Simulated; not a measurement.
# C (Fd-3m): Ga_C, q = −1, part 2 of 2

One charge state (−1) of a substitutional impurity in C (Fd-3m), run in a cell of 128 host atoms with 1 C taken out and 1 Ga put in.

Plane-wave PAW DFT, PBEsol; relaxation and single points of a defect supercell at fixed charge in a uniform background.

So far: The starting structure; Relaxation, PBEsol.

## Step 3: Levels and charges at this geometry

Level of this step: plane-wave PAW DFT, PBEsol; single point of a charged defect supercell on the structure relaxed with PBEsol; PAW set soft_1.

The relaxed structure is kept and the sampling changed to a 2×2×2 shifted mesh. This run also reports how far each state near the gap is spread.

The sampling is now a 2×2×2 shifted mesh.

Contents of qm1.point/input.yaml:

```yaml
crystal:
  checkpoint: "../qm1.relax.run"
  host: checkpoint
total_charge: -1
basis:
  ecutwfc: 420
  xc_grid: 2
hamiltonian:
  xc: pbesol
  pseudopotentials: { kind: paw, paw: { folder: soft_1 }, xc_functional: pbe }
kpoints:
  mp_grid: { grid: [2, 2, 2], shift: [0.5, 0.5, 0.5] }
scf:
  occupations: { method: fermi_dirac, width: 0.01 }
  max_iter: 80
output:
  forces: true
  eigenvalues: true
  charged_corrections:
    epsilon: 5.87
    static_epsilon: 5.87
    defect_position: [0.5, 0.5, 0.5]
  eigenstates: { localisation: true }
  populations: true
  band_densities: [{ bands: [v1, v1] }, { bands: [c1, c1] }]
  write_density: true
  write_potential: true
  volumetric_format: npy
checkpoint:
  read: "../qm1.relax.run"
  write: "../qm1.point.run"
  compress: false
  write_wavefunctions: false
  write_every: 100000
```

On the command line:

```console
dft run input.yaml --threads 4 --pin off --max-ram 7536MiB --backend cpu --events-out ev --progress --plain --runs-dir out
```

Numbers of over 12 decimals in the logs are rounded to 6 here.

Log:

```text
[...]
Warning: at least one further symmetry operation maps every atom of the structure, as the run holds it, onto an atom to within 2.79e-5 (fractional), and is not used: no operation is sought that the atoms, as the run holds them, miss by more than 2.00e-5, [...]
crystal.checkpoint: the structure is that of <dir>, a `relax` run, at its step 6: its result, under pbesol at a charge of -1 e; 128 atoms read, 0 with a starting moment; crystal.structure_sha256 for this input is
[...]
Crystal: 128 atoms, lattice volume = 718.100 Å³
Basis set: ecut = 420 eV, 14163 PW (Γ), exchange–correlation on 144×144×144 points (8 copies of the dense FFT grid, shifted against one another)
Bands: 389, of which v1, the nominal top of the filled ones, is band 261 counted from 1 (260 counted from 0)
Symmetry: 1 space group operations
[...]
k-points: 4 of 8 (time reversal used)
[...]
iter 1 solved again at ethr=4.86e-6 eV; its pass at ethr=3.10e-3 eV (dr2=2.54e-2 eV) is discarded
[...]
SCF iter   7: F=-35047.317471 eV  HF=-35047.317471 eV  |F-HF|=8.95e-10  |Δ(HF+E_count)|=   3.73e-8  Δρ=1.42e-6  dr2=7.67e-9  ethr=1.92e-11  ⟨swp⟩=13.5  Hψ=9296  notcnv=0
SCF 1 converged in 7 iterations: F = -35047.317471 eV  dr2 = 7.67e-9
[...]
SCF converged after 7 iterations
Free energy (F): -35047.317471 eV
[...]
Internal energy: -35047.317471 eV  (E = F + TS)
E sigma→0 (E₀):  -35047.317471 eV
Fermi energy:    16.166377 eV
[...]
--- Forces (eV/Å), atoms counted from 1 ---
  atom   1  C      0.03237247     0.03488360     0.03434086
  atom   2  C     -0.03198950    -0.03441847    -0.03427271
  [... 50 atoms left out ...]
  atom  53  C      0.02919244     0.01233807     0.01527597
  atom  54  C     -0.01510195    -0.00004525    -0.00444494
  [... 6 atoms left out ...]
  atom  61  C     -0.01563416     0.07942809     0.06509367
  [... 16 atoms left out ...]
  atom  78  C      0.00367678    -0.02090021     0.00027539
  [... 4 atoms left out ...]
  atom  83  C      0.01110129     0.01252544     0.03356404
  atom  84  C      0.00707926    -0.00038049    -0.02026773
  atom  85  Ga     0.01898108     0.02254566     0.02366218
  atom  86  C     -0.08108402    -0.08706638    -0.08906009
  [... 4 atoms left out ...]
  atom  91  C      0.06162430     0.08053642    -0.01491664
  [... 1 atom left out ...]
  atom  93  C      0.04109682    -0.03048474     0.04714538
  [... 35 atoms left out ...]
  max |Σ_I F_I| component: 1.77e-5 eV/Å
--- Charged-cell corrections in eV (Makov–Payne, q = -1.000 e, ε = 5.870) ---
[...]
E_corr1          = +0.395605  (monopole, q²α_M/2εL)
[...]
--- Band table (eV) ---
[...]
[... further k-points left out ...]
--- Löwdin populations: 128 sites ---
  site symbol       q [e]
     0      C      3.9922
     1      C      3.9927
  [... 50 atoms left out ...]
    52      C      3.9791
    53      C      4.2769
  [... 6 atoms left out ...]
    60      C      3.9790
  [... 16 atoms left out ...]
    77      C      4.2769
  [... 4 atoms left out ...]
    82      C      3.9791
    83      C      4.2769
    84     Ga     12.3517
    85      C      4.2766
  [... 4 atoms left out ...]
    90      C      3.9790
  [... 1 atom left out ...]
    92      C      3.9788
  [... 35 atoms left out ...]
  spilling = 0.003195 (of n_electrons = 522.000000)
--- Band densities, each state counted as filled ---
  window                                       electrons  max residual (eV)  cut levels
  bands: [v1, v1]                               2.000000             2.0e-9           0
  bands: [c1, c1]                               2.000000             1.2e-4           1
```

Run time: 2.5 min. Hardware: 4 threads of Arm Neoverse V1, shared host; peak memory 4.9 GiB.

Under PBEsol at a 2×2×2 shifted mesh the largest force component on this structure is 0.09 eV/Å.

From eigenstates.tsv, first k-point; energies on the run's zero. The participation number counts the atoms that a state is spread over, of 128; bands count from 0.

```csv
spin,band,energy (eV),occupation,participation,largest share on,share
both,255,12.720,2.00,107.9,C86,0.03
both,256,13.129,2.00,94.8,C54,0.05
both,257,13.130,2.00,94.8,C84,0.04
both,258,14.017,2.00,9.9,C86,0.27
both,259,14.325,2.00,13.2,C54,0.22
both,260,14.326,2.00,13.2,C84,0.18
both,261,18.160,0.00,114.2,C31,0.01
both,262,18.160,0.00,114.2,C83,0.01
both,263,18.214,0.00,114.9,C43,0.02
both,264,18.230,0.00,118.0,C71,0.01
both,265,18.230,0.00,118.0,C118,0.01
```

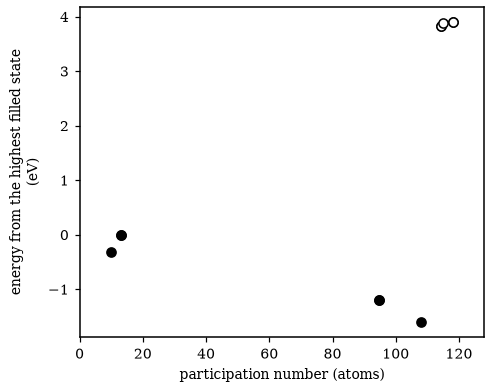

States next to the filling edge at the first k-point: energy against spread. Filled marks are occupied, open marks empty.

Under PBEsol at the first k-point of a 2×2×2 shifted mesh, the highest filled state is spread over 13 of 128 atoms, and the lowest empty one, 3.83 eV above it, is spread over 114 of 128 atoms.

Löwdin populations of the atoms near the centre, and their excess over far atoms of the same element, which can also hold differences between inequivalent host sites (the log counts sites from 0):

```csv
atom,distance from the centre (Å),electrons,excess
Ga85,0.00,12.352,-
C54,1.77,4.277,0.284
C84,1.77,4.277,0.284
C78,1.78,4.277,0.284
C86,1.78,4.277,0.284
C53,2.56,3.979,-0.013
C93,2.56,3.979,-0.014
C83,2.56,3.979,-0.013
```

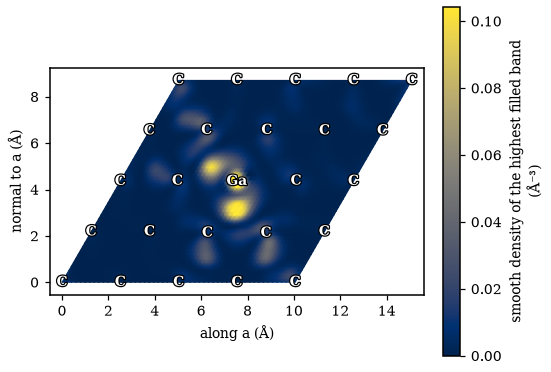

Smooth density of the highest filled band in the ac plane at fractional y = 0.500, through the centre, with atoms of C and Ga within 0.45 Å of it.

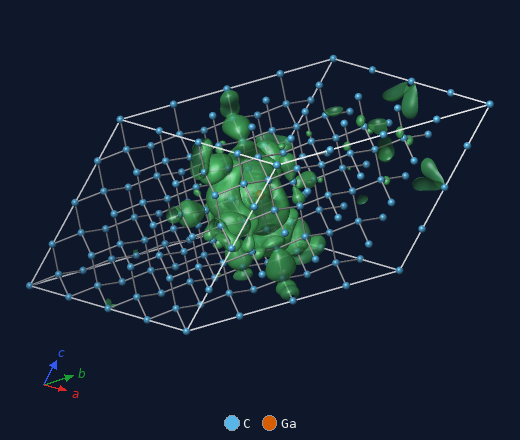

Surface of smooth density of the highest filled band = 0.0094 Å⁻³, which holds about 70 % of the integral of its size. Bonds to atoms that aren't drawn are left out.

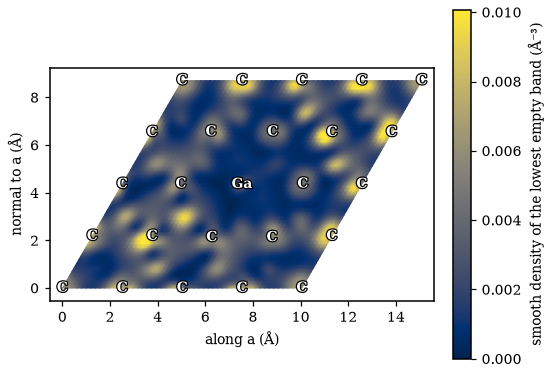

Smooth density of the lowest empty band in the ac plane at fractional y = 0.500, through the centre, with atoms of C and Ga within 0.45 Å of it.

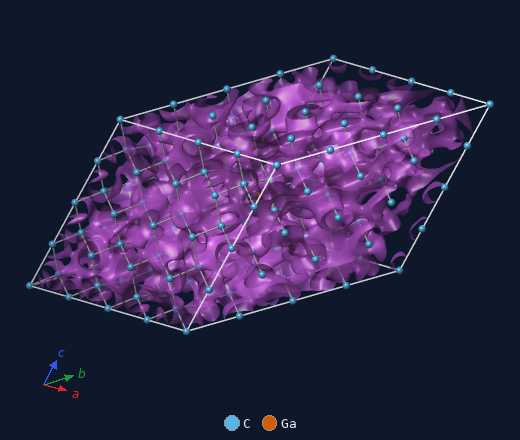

Surface of smooth density of the lowest empty band = 0.0026 Å⁻³, which holds about 70 % of the integral of its size. Bonds to atoms that aren't drawn are left out.

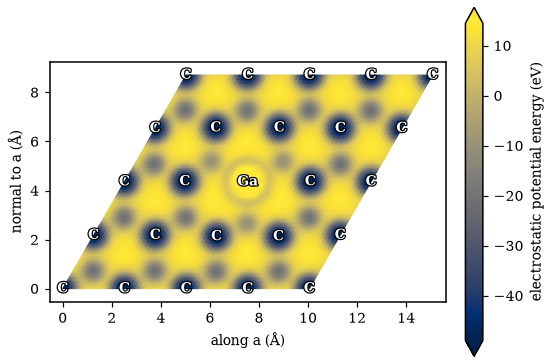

Electrostatic potential energy in the ac plane at fractional y = 0.500, through the centre, with atoms of C and Ga within 0.45 Å of it. With pseudopotentials it is smooth inside the atoms' cores, unlike the true potential.

## Step 4: One more run at this charge

The first relaxation is repeated from undisplaced atoms, with a change in its input.

Contents of qm1.try0/input.yaml:

```yaml
crystal:
  lattice:
    - [0.0, 7.10752372, 7.10752372]
    - [7.10752372, 0.0, 7.10752372]
    - [7.10752372, 7.10752372, 0.0]
  atoms:
    - { symbol: C, position: [0.0, 0.0, 0.0] }
    - { symbol: C, position: [0.0625, 0.0625, 0.0625] }
[... 50 atom lines left out ...]
    - { symbol: C, position: [0.25, 0.5, 0.5] }
    - { symbol: C, position: [0.3125, 0.5625, 0.5625] }
    - { symbol: C, position: [0.25, 0.5, 0.75] }
[... 21 atom lines left out ...]
    - { symbol: C, position: [0.5, 0.25, 0.5] }
    - { symbol: C, position: [0.5625, 0.3125, 0.5625] }
    - { symbol: C, position: [0.5, 0.25, 0.75] }
[... 3 atom lines left out ...]
    - { symbol: C, position: [0.5, 0.5, 0.25] }
    - { symbol: C, position: [0.5625, 0.5625, 0.3125] }
    - { symbol: Ga, position: [0.5, 0.5, 0.5] }
    - { symbol: C, position: [0.5625, 0.5625, 0.5625] }
    - { symbol: C, position: [0.5, 0.5, 0.75] }
[... 3 atom lines left out ...]
    - { symbol: C, position: [0.5, 0.75, 0.25] }
[... 36 atom lines left out ...]
    - { symbol: C, position: [0.8125, 0.8125, 0.8125] }
  host:
    repeats: [4, 4, 4]
    atoms:
      - { symbol: C, position: [0.0, 0.0, 0.0] }
      - { symbol: C, position: [0.25, 0.25, 0.25] }
total_charge: -1
basis:
  ecutwfc: 420
  xc_grid: 2
hamiltonian:
  xc: pbesol
  pseudopotentials: { kind: paw, paw: { folder: soft_1 }, xc_functional: pbe }
kpoints:
  mp_grid: { grid: [1, 1, 1], shift: [0.25, 0.25, 0.25] }
scf:
  occupations: { method: fermi_dirac, width: 0.01 }
  max_iter: 80
output:
  forces: true
  charged_corrections:
    epsilon: 5.87
    static_epsilon: 5.87
    defect_position: [0.5, 0.5, 0.5]
relax:
  f_tol: 0.02
  max_steps: 40
  escape_saddle: false
```

Log:

```text
[...]
Crystal: 128 atoms, lattice volume = 718.100 Å³
Basis set: ecut = 420 eV, 14163 PW (Γ), exchange–correlation on 144×144×144 points (8 copies of the dense FFT grid, shifted against one another)
Bands: 389, of which v1, the nominal top of the filled ones, is band 261 counted from 1 (260 counted from 0)
Symmetry: 6 space group operations
k-points: 1
[...]
SCF iter   1: F=—  HF=-35080.361612 eV  |F-HF|=—  |Δ(HF+E_count)|=         —  Δρ=1.44e-1  dr2=1.26e2  ethr=3.10e-3  ⟨swp⟩=6.0  Hψ=1702  notcnv=0  defer=26
[...]
SCF iter   8: F=-35035.385272 eV  HF=-35035.385270 eV  |F-HF|=1.43e-6  |Δ(HF+E_count)|=   2.25e-5  Δρ=2.41e-5  dr2=1.60e-6  ethr=1.92e-9  ⟨swp⟩=4.0  Hψ=1131  notcnv=0
SCF 1 converged in 8 iterations: F = -35035.385272 eV  dr2 = 1.60e-6
[...]
relax step   1: F+E_penalty+E_count = -35035.38527156 eV  Δ(F+E_penalty+E_count) = +0.000e0 eV  max|allowed force component| = 1.031e1 eV/Å  Δτ_max = 0.0000 Å  (8 SCF iters, dr2 threshold 1.00e-5 eV, accepted)
[...]
relax step   2: F+E_penalty+E_count = -35041.66806382 eV  Δ(F+E_penalty+E_count) = -6.283e0 eV  max|allowed force component| = 3.767e0 eV/Å  Δτ_max = 0.1340 Å  (6 SCF iters, dr2 threshold 1.00e-4 eV, accepted)
[...]
relax step   5: F+E_penalty+E_count = -35043.01252128 eV  Δ(F+E_penalty+E_count) = -3.629e-4 eV  max|allowed force component| = 6.001e-3 eV/Å  Δτ_max = 0.0007 Å  (5 SCF iters, accepted)
NSCF: frozen V_eff on 1 k-points
[...]
SCF converged after 5 iterations
Free energy (F): -35043.012521 eV
[...]
Internal energy: -35043.012521 eV  (E = F + TS)
E sigma→0 (E₀):  -35043.012521 eV
Fermi energy:    16.256695 eV
[...]
--- Forces (eV/Å), atoms counted from 1 ---
  atom   1  C      0.00011954     0.00011954     0.00011954
  atom   2  C     -0.00151883    -0.00151883    -0.00151883
  [... 50 atoms left out ...]
  atom  53  C      0.00112333    -0.00011636    -0.00011636
  atom  54  C     -0.00600063     0.00305557     0.00305557
  atom  55  C      0.00107631    -0.00023993    -0.00115184
  [... 5 atoms left out ...]
  atom  61  C      0.00107631    -0.00115184    -0.00023993
  [... 16 atoms left out ...]
  atom  78  C      0.00305557    -0.00600063     0.00305557
  atom  79  C     -0.00023993     0.00107631    -0.00115184
  [... 4 atoms left out ...]
  atom  84  C      0.00305557     0.00305557    -0.00600063
  atom  85  Ga     0.00245409     0.00245409     0.00245409
  atom  86  C     -0.00342976    -0.00342976    -0.00342976
  atom  87  C      0.00021907     0.00021907    -0.00004712
  [... 41 atoms left out ...]
  max |Σ_I F_I| component: 4.76e-7 eV/Å
--- Charged-cell corrections in eV (Makov–Payne, q = -1.000 e, ε = 5.870) ---
[...]
E_corr1          = +0.395605  (monopole, q²α_M/2εL)
[...]
--- Band table (eV) ---
[...]
--- Relaxed structure (5 steps of the walk, 5 accepted, 0 SCFs on fresh bases) ---
  F+E_penalty+E_count = -35043.01252128 eV   max|allowed force component| = 6.001e-3 eV/Å
  atoms:
    - { symbol: C, position: [-3.533288326418729e-5, -3.5332883264187545e-5, -3.533288326418735e-5] }
    - { symbol: C, position: [0.062532, 0.062532, 0.062532] }
    [... 50 atoms left out ...]
    - { symbol: C, position: [0.243975, 0.501546, 0.501546] }
    - { symbol: C, position: [0.283601, 0.572170, 0.572170] }
    - { symbol: C, position: [0.243688, 0.501579, 0.752992] }
    [... 5 atoms left out ...]
    - { symbol: C, position: [0.243688, 0.752992, 0.501579] }
    [... 16 atoms left out ...]
    - { symbol: C, position: [0.572170, 0.283601, 0.572170] }
    - { symbol: C, position: [0.501579, 0.243688, 0.752992] }
    [... 4 atoms left out ...]
    - { symbol: C, position: [0.572170, 0.572170, 0.283601] }
    - { symbol: Ga, position: [0.500002, 0.500002, 0.500002] }
    - { symbol: C, position: [0.572216, 0.572216, 0.572216] }
    - { symbol: C, position: [0.501598, 0.501598, 0.752771] }
    [... 41 atoms left out ...]
```

It took 87 s on 4 threads; peak memory 1.8 GiB; 5.4 min of CPU time.

The change under test: symmetric start. Keys that steer the run, such as step limits, occupations and the start, can differ too, as the input shows.

Step by step:

| step | energy less that of the first step (eV) | largest force component (eV/Å) |
| --- | --- | --- |
| 1 | 0.0000 | 10.3069 |
| 2 | -6.2828 | 3.7667 |
| 3 | -7.5854 | 0.5245 |
| 4 | -7.6269 | 0.0402 |
| 5 | -7.6272 | 0.0060 |

Forces are held to the 6 operations that the run works with; a distortion that breaks them can't arise in this run.

The atoms that moved most (Å):

```
atom      dx      dy      dz  length
 C86   0.138   0.138   0.138   0.239
 C84  -0.137  -0.137   0.137   0.237
 C54   0.137  -0.137  -0.137   0.237
 C78  -0.137   0.137  -0.137   0.237
C109  -0.034   0.032  -0.024   0.052
 C61   0.032  -0.034  -0.024   0.052
 C91  -0.024  -0.034   0.032   0.052
C115  -0.034  -0.024   0.032   0.052
```

With the change (symmetric start) the relaxation ends 0.000 eV below the first, level with it.

From the caveats of place-levels on the PBEsol run of this state at a 2×2×2 shifted mesh, each cut to its opening words:

- charge −1: it parts from the run at its places by a charge that spreads by about 1.5 Å along one vector (1.4 Å or more is wide), by its potential at epsilon 5.87, taken [...]

The relaxation ends 60 meV an atom lower, with a largest force component of 0.0060 eV/Å.

## Step 5: Outcome

| Property | Result |
| --- | --- |
| charge | −1 |
| total moment | none, the run has no spin polarisation |
| energy gained in the first finished relaxation of this state as set up | 15.65 eV, from the randomly displaced start |
| largest displacement from the ideal sites | 0.24 Å |
| neighbours of Ga85 | C 1.78, C 1.78, C 1.78, C 1.78, C 2.56, C 2.56, C 2.56, C 2.56, C 2.56, C 2.56, C 2.56, C 2.56, C 2.56, C 2.56 Å |
| move of Ga85 off its site | 0.00 Å |
| highest filled state at the first k-point | spread over 13 of 128 atoms |
| lowest empty state at the first k-point | 3.83 eV above it, spread over 114 of 128 atoms |

**Reading.** At charge −1 the cell relaxes by 15.65 eV from its start (a figure that depends in part on that start) in its first finished relaxation; after the last one (PBEsol) atoms stand up to 0.24 Å from the ideal sites; at the first k-point the highest filled state is spread over 13 of 128 atoms and the lowest empty one lies 3.83 eV above it. place-levels (PBEsol) holds charge −1 at 0 μB, and puts (0/−1) at 0.80 eV and (−1/−2) at 4.04 eV (with band filling) above the valence top, with a gap of 4.02 eV. The energy fell by 15.645 eV from the randomly displaced start; against the sites as typed, C86 ends farthest off, by 0.24 Å, once the mean shift is taken out. Against a neutral run at the same places, place-levels reads the difference in charge as wide (1.52 Å where it is widest against the cell, wide from 1.42 Å); the carrier so read can be that of either run. With the change (symmetric start) the relaxation ends 0.000 eV below the first, level with it. What this leaves open: PBEsol makes the gap too small and tends to spread out bound carriers.

[Logs are printed without paths, hosts, clocks, repeated set-up lines and the standing remarks that a program may print on its own settings, such as how far it seeks lower states.]

[Hosts, paths, dates, database ids (printed as entryN), source tags and the programs' standing remarks are cut or masked in the printed files.]

[A defect's name tells the site on which it was built; relaxed atoms can leave that site.]

[For some hosts the program warned that the k-mesh of the response run may be too coarse for force constants and the static dielectric constant; such warnings are not shown here.]
